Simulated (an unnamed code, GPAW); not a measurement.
# NiO2 (model structure) sheet: optical absorption, part 2 of 2

Aim: how much light one layer of NiO2 (model structure) absorbs, and at which energies. The structure is a model built here, which may or may not match a known phase. The cell is first relaxed with the unnamed code.

GPAW 26.7.0; DFT, PBE, plane-wave PAW (GPAW data sets), scalar-relativistic, RPA, optical limit.

So far: Set-up; Relaxation.

## Step 3: Ground state

First the ground state: is it a metal or has it a gap?

This step: DFT, PBE, plane-wave PAW (GPAW data sets), scalar-relativistic, ground state (GPAW 26.7.0).

The cell differs from the one that the last finished run ended in (c 27.528 → 18.360 Å).

The input, gs.py:

```python
from ase import Atoms
from ase.dft.bandgap import bandgap
from gpaw import GPAW, PW, FermiDirac

atoms = Atoms(['Ni', 'O', 'O'],
              cell=[[2.820346039302, -0.000000000029, 0.000000000000],
                    [1.410173019676, 2.442491317484, 0.000000000000],
                    [0.000000000000, 0.000000000000, 18.360152070000]],
              scaled_positions=[[0.333333333333, 0.333333333333, 0.500000000000],
                                [1.000000000000, 0.000000000000, 0.551318638800],
                                [0.666666666667, 0.666666666667, 0.448681361200]],
              pbc=[True, True, False])
atoms.set_initial_magnetic_moments([1.0, 0.0, 0.0])
atoms.calc = GPAW(mode=PW(400), xc='PBE', kpts={'size': (9, 9, 1), 'gamma': True},
                  occupations=FermiDirac(0.05), maxiter=150, txt='gs.txt')
print('energy (eV)', atoms.get_potential_energy())
print('Fermi level (eV)', atoms.calc.get_fermi_level())
print('valence electrons', atoms.calc.get_number_of_electrons())
print('gap (eV)', bandgap(atoms.calc, output=None)[0])
print('direct gap (eV)', bandgap(atoms.calc, direct=True, output=None)[0])
print('moments', atoms.get_magnetic_moments().round(3).tolist())
atoms.calc.write('gs.gpw')
```

Command:

```console
$ OMP_NUM_THREADS=1 python gs.py
```

Numbers of over 12 decimals in the logs are rounded to 6 here.

The program printed:

```text
__  _  _
 | _ |_)|_||  |
 |__||  | ||/\| - 26.7.0

Versions:
  Python: 3.12.14
  ASE:    3.29.0
  Numpy:  2.5.5
  Scipy:  1.18.1
  Libxc:  7.0.0

Input parameters:
  mode=PW(ecut=400.0),
  kpts=MonkhorstPack(size=(9, 9, 1), gamma=True),
  maxiter=150,
  occupations=Occupations(name='fermi-dirac', width=0.05, fixmagmom=False),
  xc=XC(name='PBE')

Diagonalizing LCAO Hamiltonian
Converting LCAO to pw mode

          O
       Ni
           O

Atoms  # Å, Bohr magnetons
|   | symbol |        x |         y |         z |    initial magnetic moments |
| 0 |     Ni | 1.410173 |  0.814164 |  9.180076 | ( 0.0000,  0.0000,  1.0000) |
| 1 |      O | 2.820346 | -0.000000 | 10.122294 | ( 0.0000,  0.0000,  0.0000) |
| 2 |      O | 2.820346 |  1.628328 |  8.237858 | ( 0.0000,  0.0000,  0.0000) |

Unit cell  # Å
| periodic |        x |         y |         z |   lengths |    angles |
|      yes | 2.820346 | -0.000000 |  0.000000 |  2.820346 | 90.000000 |
|      yes | 1.410173 |  2.442491 |  0.000000 |  2.820346 | 90.000000 |
|       no | 0.000000 |  0.000000 | 18.360152 | 18.360152 | 60.000000 |

Number of symmetries: 6
Symmetry operations  # r_c * U_cc + t_c -> r_c
|   | kind |            matrix            |
| 0 |  E   |  1, 0, 0,  0, 1, 0,  0, 0, 1 |
| 1 |  σ   |  1,-1, 0,  0,-1, 0,  0, 0, 1 |
| 2 |  σ   |  0, 1, 0,  1, 0, 0,  0, 0, 1 |
| 3 |  C3  |  0,-1, 0,  1,-1, 0,  0, 0, 1 |
| 4 |  C3  | -1, 1, 0, -1, 0, 0,  0, 0, 1 |
| 5 |  σ   | -1, 0, 0, -1, 1, 0,  0, 0, 1 |

BZ-sampling:
  Number of BZ points: 81
  Number of IBZ points: 12

  Monkhorst-Pack size: [9, 9, 1]
  Monkhorst-Pack shift: [0, 0, 0]

K-points  # in reciprocal-cell coordinates
|     |                                coordinates |     weight |
|   0 | (  0.00000000,   0.00000000,   0.00000000) | 0.01234568 |
|   1 | (  0.11111111,   0.11111111,   0.00000000) | 0.07407407 |
|   2 | (  0.22222222,   0.11111111,   0.00000000) | 0.07407407 |
|   3 | (  0.22222222,   0.22222222,   0.00000000) | 0.07407407 |
|   4 | (  0.33333333,  -0.33333333,   0.00000000) | 0.02469136 |
|   5 | (  0.33333333,   0.22222222,   0.00000000) | 0.14814815 |
|   6 | (  0.33333333,   0.33333333,   0.00000000) | 0.07407407 |
|   7 | (  0.44444444,  -0.22222222,   0.00000000) | 0.14814815 |
|   8 | (  0.44444444,  -0.11111111,   0.00000000) | 0.07407407 |
|   9 | (  0.44444444,   0.22222222,   0.00000000) | 0.07407407 |
| ... |                                            |            |
|  11 | (  0.44444444,   0.44444444,   0.00000000) | 0.07407407 |

Plane wave coefficients: 2324
Cutoff: 400.0 eV

Spin-components: 2 (collinear spins)
Bands:           20
Projectors:      16
Spin-degeneracy: 1
Datatype:        complex128

Parallelization:
  kpt:    1
  domain: 1
  band:   1

Density:
  Valence electrons: 28.0
  Components: 2
  Grid points: [14 14 90]
  Charge: 0.0  # |e|

Potential:
  Grid points: [14 14 90]

species:
  Ni:
    name:    Nickel
    id:
    Z:       28.0
    valence: 16
    core:    12
    charge:  0.0  # [|e|]
    compensation charges:
      type: gauss
      rc: 0.36  # [Å]
      lmax: 2
    cutoffs:
      filter: 2.14  # [Å]
      core: 1.98  # [Å]
    projectors
    | kind |    occ | energy [eV] | rcut [Å] |
    |   4s |  2.000 |      -5.642 |    1.164 |
    |   3p |  6.000 |     -71.394 |    1.207 |
    |   4p |  0.000 |      -1.226 |    1.207 |
    |   3d |  8.000 |      -8.875 |    1.138 |
    |    s |        |      21.570 |    1.164 |
    |    d |        |      18.337 |    1.138 |

    Using partial waves for Ni as LCAO basis

  O:
    name:    Oxygen
    id:
    Z:       8.0
    valence: 6
    core:    2
    charge:  0.0  # [|e|]
    compensation charges:
      type: gauss
      rc: 0.21  # [Å]
      lmax: 2
    cutoffs:
      filter: 1.17  # [Å]
      core: 0.83  # [Å]
    projectors
    | kind |    occ | energy [eV] | rcut [Å] |
    |   2s |  2.000 |     -23.961 |    0.688 |
    |   2p |  4.000 |      -9.029 |    0.598 |
    |    s |        |       3.251 |    0.688 |
    |    p |        |      18.182 |    0.598 |
    |    d |        |       0.000 |    0.619 |

    Using partial waves for O as LCAO basis

Reference energy: -45449.703050  # eV

eigensolver:
  PPCG
  Converge bands: occupied
  niter=2

density mixing:
  MSR1-Mixer
  Pratt-step length: 0.05
  Maximum mixing coefficient: 0.75
  Old densities: 10
  SVD Regularization: 0.005
  Good broyden scale: 1.0
  Trust region scale: 1.0
  Backstep threshold: 4.0
  History deletion threshold: 6.0
  Fourier metric: weight=20.0, sigma=0.015

occupation numbers:
  Fermi-Dirac:
    width: 0.0500  # eV

poisson solver:
  ecut: 3200.0  # eV

xc functional:
  name: PBE with 2 nearest neighbor stencil

convergence criteria:
- Maximum [total energy] change in last 3 cyles: 0.0005 eV / valence electron
- Maximum integral of absolute [dens]ity change: 0.0001 electrons / valence electron
- Maximum integral of absolute [eigenst]ate change: 4e-08 eV^2 / valence electron
maximum number of iterations: 150

SCF iterations
|iter     |      energy | eigst |  dens |  magmom |
|iter:   1||  -16.614386 | +0.24 |       |  +1.0003|
|iter:   2||  -16.151124 | -1.21 | -0.95 |  +0.9503|
|iter:   3||  -15.880413 | -1.47 | -1.04 |  +0.6930|
|iter:   4||  -15.933101 | -2.41 | -1.27 |  +0.2865|
|iter:   5||  -15.938926 | -2.55 | -1.59 |  +0.0554|
|iter:   6||  -15.945208c| -3.07 | -2.04 |  -0.0148|
|iter:   7||  -15.944121c| -2.96 | -2.21 |  -0.0133|
|iter:   8||  -15.943872c| -3.66 | -2.32 |  -0.0084|
|iter:   9||  -15.944129c| -4.57 | -2.92 |  -0.0019|
|iter:  10||  -15.944150c| -5.25 | -3.35 |  +0.0002|
|iter:  11||  -15.944150c| -6.30 | -3.96 |  +0.0002|
|iter:  12||  -15.944151c| -7.09 | -4.42c|  +0.0001|
|iter:  13||  -15.944151c| -7.55c| -4.86c|  +0.0000|

Converged in 13 steps
Energy contributions relative to reference atoms: (reference = -45449.703050)

Energy contributions:
  Kinetic:          -0.304966
  Coulomb:           2.717274
  Zero:             -0.149901
  External:          0.000000
  Xc:              -18.206558
  Entropy:          -0.000000
  Spinorbit:         0.000000
  ----------------------------
  Free energy:     -15.944151
  Extrapolated:    -15.944151

dipole moment: (-13.370894, -7.719689, 0.000009)  # |e|*Ang

Total magnetic moment: (0.000000, 0.000000, 0.000009)

Local magnetic moments
|        x |        y |         z |
| 0.000000 | 0.000000 | -0.000009 |  # Ni   0
| 0.000000 | 0.000000 |  0.000009 |  # O    1
| 0.000000 | 0.000000 |  0.000004 |  # O    2

Fermi level: -4.605
Eigenvalues  # (at kpt = [0.000, 0.000, 0.000])
| band index |      eig [eV] | occ [0-1] |      eig [eV] | occ [0-1] |
|          0 |       -69.757 |     1.000 |       -69.757 |     1.000 |
|        ... |               |           |               |           |
|          6 |       -10.544 |     1.000 |       -10.544 |     1.000 |
|          7 |       -10.502 |     1.000 |       -10.502 |     1.000 |
|          8 |        -7.217 |     1.000 |        -7.217 |     1.000 |
|          9 |        -7.215 |     1.000 |        -7.215 |     1.000 |
|         10 |        -6.448 |     1.000 |        -6.448 |     1.000 |
|         11 |        -6.179 |     1.000 |        -6.179 |     1.000 |
|         12 |        -6.178 |     1.000 |        -6.178 |     1.000 |
|         13 |        -5.366 |     1.000 |        -5.366 |     1.000 |
|         14 |        -2.827 |     0.000 |        -2.827 |     0.000 |
|         15 |        -2.826 |     0.000 |        -2.826 |     0.000 |
|         16 |         1.786 |     0.000 |         1.786 |     0.000 |
|         17 |         2.351 |     0.000 |         2.351 |     0.000 |
|         18 |         2.666 |     0.000 |         2.666 |     0.000 |
|         19 |         3.881 |     0.000 |         3.881 |     0.000 |

Gap: 1.378 eV
Transition (v -> c):
  (s=0, k=1, n=13, [0.11, 0.11, 0.00]) -> (s=1, k=3, n=14, [0.22, 0.22, 0.00])
Direct/indirect transitions are different
Direct gap: 1.512 eV
Transition at: (s=0->1, k=3, n=13, [0.22, 0.22, 0.00])
vacuum-level: 2.765  # V

--- standard output ---
energy (eV) -15.944151
Fermi level (eV) -4.605144
valence electrons 28.0
gap (eV) 1.378357
direct gap (eV) 1.511917
moments [-0.0, 0.0, 0.0]
```

Numbers from this step:

| Quantity | Value |
| --- | --- |
| energy | -15.94 eV |
| Fermi energy | -4.605 eV |
| gap on the k-mesh | 1.378 eV |
| direct gap on the mesh | 1.512 eV |
| electrons | 28 |

There is a gap, 1.38 eV on this mesh (points off the mesh can give less), so no carriers' term is needed.

## Step 4: Bands for the response

At the fixed density, many empty bands are solved on the mesh of the response, since the spectrum sums over them.

This step: DFT, PBE, plane-wave PAW (GPAW data sets), scalar-relativistic, bands at fixed density (GPAW 26.7.0).

The input, nscf.py:

```python
from ase.dft.bandgap import bandgap
from gpaw import GPAW, FermiDirac

calc = GPAW('gs.gpw').fixed_density(kpts={'size': (26, 26, 1), 'gamma': True}, nbands=48, convergence={'bands': 42},
                                    occupations=FermiDirac(0.001), txt='nscf.txt')
print('gap (eV)', bandgap(calc, output=None)[0])
print('direct gap (eV)', bandgap(calc, direct=True, output=None)[0])
print('top band over the Fermi level (eV)', min(calc.get_eigenvalues(kpt=k)[41] for k in range(len(calc.get_ibz_k_points()))) - calc.get_fermi_level())
calc.write('full.gpw', mode='all')
```

Command:

```console
$ OMP_NUM_THREADS=1 python nscf.py
```

The program printed:

```text
Diagonalizing LCAO Hamiltonian
Converting LCAO to pw mode
convergence criteria:
- Maximum integral of absolute [eigenst]ate change: 4e-08 eV^2 / valence electron
maximum number of iterations: 150

SCF iterations
|iter     |      energy | eigst |  dens |  magmom |
|iter:   1||             | +3.32 |       |  +0.0000|
|iter:   2||             | +2.11 |       |  +0.0000|
|iter:   3||             | +1.33 |       |  +0.0000|
|iter:   4||             | +0.41 |       |  +0.0000|
|iter:   5||             | -0.42 |       |  +0.0000|
|iter:   6||             | -1.26 |       |  +0.0000|
|iter:   7||             | -1.98 |       |  +0.0000|
|iter:   8||             | -2.67 |       |  +0.0000|
|iter:   9||             | -3.25 |       |  +0.0000|
|iter:  10||             | -3.74 |       |  +0.0000|
|iter:  11||             | -4.19 |       |  +0.0000|
|iter:  12||             | -4.65 |       |  +0.0000|
|iter:  13||             | -5.09 |       |  +0.0000|
|iter:  14||             | -5.53 |       |  +0.0000|
|iter:  15||             | -5.93 |       |  +0.0000|
|iter:  16||             | -6.30 |       |  +0.0000|
|iter:  17||             | -6.66 |       |  +0.0000|
|iter:  18||             | -6.98 |       |  +0.0000|
|iter:  19||             | -7.23 |       |  +0.0000|
|iter:  20||             | -7.36 |       |  +0.0000|
|iter:  21||             | -7.53c|       |  +0.0000|
SCF steps: 21
  __  _  _
 | _ |_)|_||  |
 |__||  | ||/\| - 26.7.0

Versions:
  Python: 3.12.14
  ASE:    3.29.0
  Numpy:  2.5.5
  Scipy:  1.18.1
  Libxc:  7.0.0

Input parameters:
  mode=PW(ecut=400.0),
  convergence={'bands': 42},
  gpts=array([14, 14, 90]),
  kpts=MonkhorstPack(size=(26, 26, 1), gamma=True),
  maxiter=150,
  nbands=48,
  occupations=Occupations(name='fermi-dirac', width=0.001, fixmagmom=False),
  parallel={},
  xc=XC(name='PBE')

--- standard output ---
gap (eV) 1.311175
direct gap (eV) 1.509512
top band over the Fermi level (eV) 22.296414
```

Numbers from this step:

| Property | Result |
| --- | --- |
| gap on the k-mesh | 1.311 eV |
| direct gap on the mesh | 1.510 eV |

## Step 5: Dielectric function, RPA

Transitions between filled and empty bands, summed over the zone, give the optical response, so mesh, band count and broadening shape it.

The induced potential is part of this response.

This step: DFT, PBE, plane-wave PAW (GPAW data sets), scalar-relativistic, RPA, optical limit (GPAW 26.7.0).

The input, df.py:

```python
from gpaw.response.df import DielectricFunction

df = DielectricFunction('full.gpw', frequencies={'type': 'nonlinear', 'domega0': 0.03, 'omega2': 8},
                        ecut=50,
                        eta=0.05,
                        nbands=42,
                        truncation='2D',
                        txt='df.txt')
for direction in ['x', 'z']:
    df.get_polarizability(xc='RPA', direction=direction, filename=f'df_{direction}.csv')
```

Command:

```console
$ OMP_NUM_THREADS=1 python df.py
```

The program printed:

```text
Using integrator: PointIntegrator
NonLinearFrequencyDescriptor(from 0.000 to 97.120 eV, 538 points)
Nonperiodic BCs:  [False False  True]
Using integrator: PointIntegrator
NonLinearFrequencyDescriptor(from 0.000 to 97.120 eV, 538 points)
Nonperiodic BCs:  [False False  True]

Calculating chi0 body with:
    Ground state adapter containing:
    Number of spins: 2
    Number of kpoints: 676
    Number of irreducible kpoints: 70
    Number of completely occupied states: 14
    Number of partially occupied states: 14

    Linear response parametrization:
    q_c: [0.0, 0.0, 0.0]
    Number of frequency points: 538
    Planewave cutoff: 50.0
    Number of bands: 42
    Number of planewaves: 111
    Broadening (eta): 0.05

Integrating chi0 body.

Symmetries of q_c:
    Direct symmetries (Uq -> q): 6
    Indirect symmetries (TUq -> q): 6
In total 12 allowed symmetries.

70 groups of equivalent kpoints. 89.644970% reduction.

Integral kind: spectral function

Calculating chi0 optical extensions with:
    Ground state adapter containing:
    Number of spins: 2
    Number of kpoints: 676
    Number of irreducible kpoints: 70
    Number of completely occupied states: 14
    Number of partially occupied states: 14

    Linear response parametrization:
    Number of frequency points: 538
    Planewave cutoff: 50.0
    Number of bands: 42
    Number of planewaves: 111
    Broadening (eta): 0.05
Integrating chi0 head and wings.

Symmetries of q_c:
    Direct symmetries (Uq -> q): 6
    Indirect symmetries (TUq -> q): 6
In total 12 allowed symmetries.

70 groups of equivalent kpoints. 89.644970% reduction.

Integral kind: spectral function wings
```

This step gave:

```
static polarisability along x : 4.495 Å
```

The absorbance of the free sheet, E ∥ x has structure finer than the step of the table below, so its rows give means over 1 eV, whole bins alone (the curve runs from 0 to 22.2 eV). Peaks (eV: height): 2.2: 15.2, 4.1: 11.1, 5.2: 7.38, 7.0: 5.43, 16.7: 9.22.

Sum at mesh points, not converged in k; values under the direct gap are tails of Lorentzian lines. The absorbance of the free sheet, E ∥ x by photon energy; means over each step:

| photon energy (eV) | absorbance of the free sheet, E ∥ x (%) |
| --- | --- |
| 1 | 0.173 |
| 2 | 8.42 |
| 3 | 8.32 |
| 4 | 6.64 |
| 5 | 4.70 |
| 6 | 2.99 |
| 7 | 3.02 |
| 8 | 1.03 |
| 9 | 0.907 |
| 10 | 1.24 |
| 11 | 1.71 |
| 12 | 2.01 |
| 13 | 2.77 |
| 14 | 3.21 |
| 15 | 4.36 |
| 16 | 6.22 |
| 17 | 7.91 |
| 18 | 6.52 |
| 19 | 5.89 |
| 20 | 6.02 |
| 21 | 6.20 |

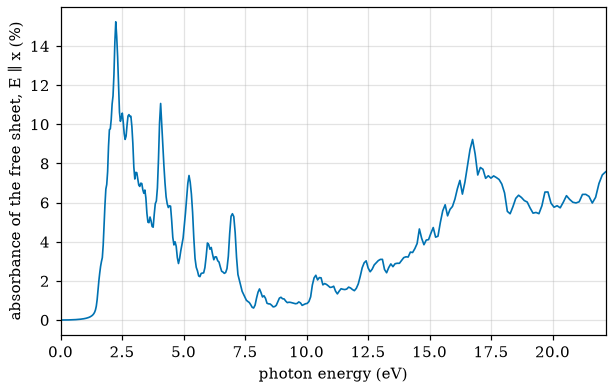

Absorbance of the free sheet, E ∥ x against photon energy.

The Im polarisability per area has structure finer than the step of the table below, so its rows give means over 1 eV, whole bins alone (the curve runs from 0 to 22.2 eV). Peaks (eV: height): E ∥ x 2.2: 12.7, 4.1: 4.82; E ∥ z 2.8: 0.145, 5.2: 0.0776, 10.0: 0.539, 21.6: 0.201.

Sum at mesh points, not converged in k; values under the direct gap are tails of Lorentzian lines. The Im polarisability per area by photon energy; means over each step:

| photon energy (eV) | E ∥ x (Å) | E ∥ z (Å) |
| --- | --- | --- |
| 1 | 0.218 | 0.00170 |
| 2 | 7.06 | 0.0508 |
| 3 | 4.91 | 0.0754 |
| 4 | 2.81 | 0.0180 |
| 5 | 1.55 | 0.0319 |
| 6 | 0.807 | 0.0287 |
| 7 | 0.708 | 0.0173 |
| 8 | 0.204 | 0.0274 |
| 9 | 0.160 | 0.0677 |
| 10 | 0.196 | 0.312 |
| 11 | 0.249 | 0.121 |
| 12 | 0.268 | 0.0959 |
| 13 | 0.345 | 0.0760 |
| 14 | 0.372 | 0.0834 |
| 15 | 0.478 | 0.109 |
| 16 | 0.651 | 0.111 |
| 17 | 0.797 | 0.117 |
| 18 | 0.611 | 0.108 |
| 19 | 0.519 | 0.114 |
| 20 | 0.504 | 0.143 |
| 21 | 0.495 | 0.154 |

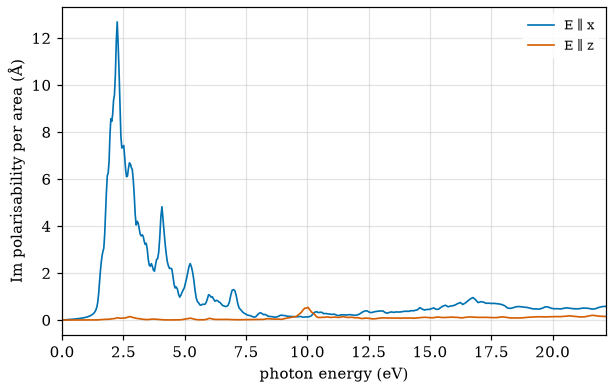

Im polarisability per area, plotted against photon energy.

## Step 6: Summary of results

```
static polarisability along x : 4.49 Å
```

At this level (PBE, RPA) the NiO2 sheet has a static in-plane polarisability of 4.49 Å and absorbs 15.1 % of green light at normal incidence. On the mesh the gap is 1.31 eV and the least direct gap 1.51 eV, so on this mesh the band edges lie at different points. Excitons and phonon-assisted transitions are missing; PBE gaps are as a rule too small, which pulls the onset down and the polarisability up. The magnetic state comes from one start and need not be the lowest. The curves end at 22 eV, about where the summed bands run out. GPAW gives the polarisability directly, with the Coulomb interaction cut off across the sheet. The mesh misses the corner K of the hexagonal zone, so gaps read from it can be too wide where band edges lie there. In this version of GPAW the matrix elements of the optical limit are incomplete, which can lower ε − 1 by up to a tenth where first-row anions or d states rule, and shift it by more in d metals. The sum runs over mesh points 0.10 Å⁻¹ apart with no interpolation, so peaks are partly noise of the mesh and static values carry its error. Besides steps told in other documents, this task had 1 step that the program refused or didn't finish; those not told in a step above aren't shown.

[Machine, clock and banner lines and Python warnings are left out of the logs.]

[Logs are printed without paths, hosts, clocks, repeated set-up lines and the standing remarks that a program may print on its own settings, such as how far it seeks lower states.]

[Hosts, paths, dates, database ids (printed as entryN), source tags and the programs' standing remarks are cut or masked in the printed files.]
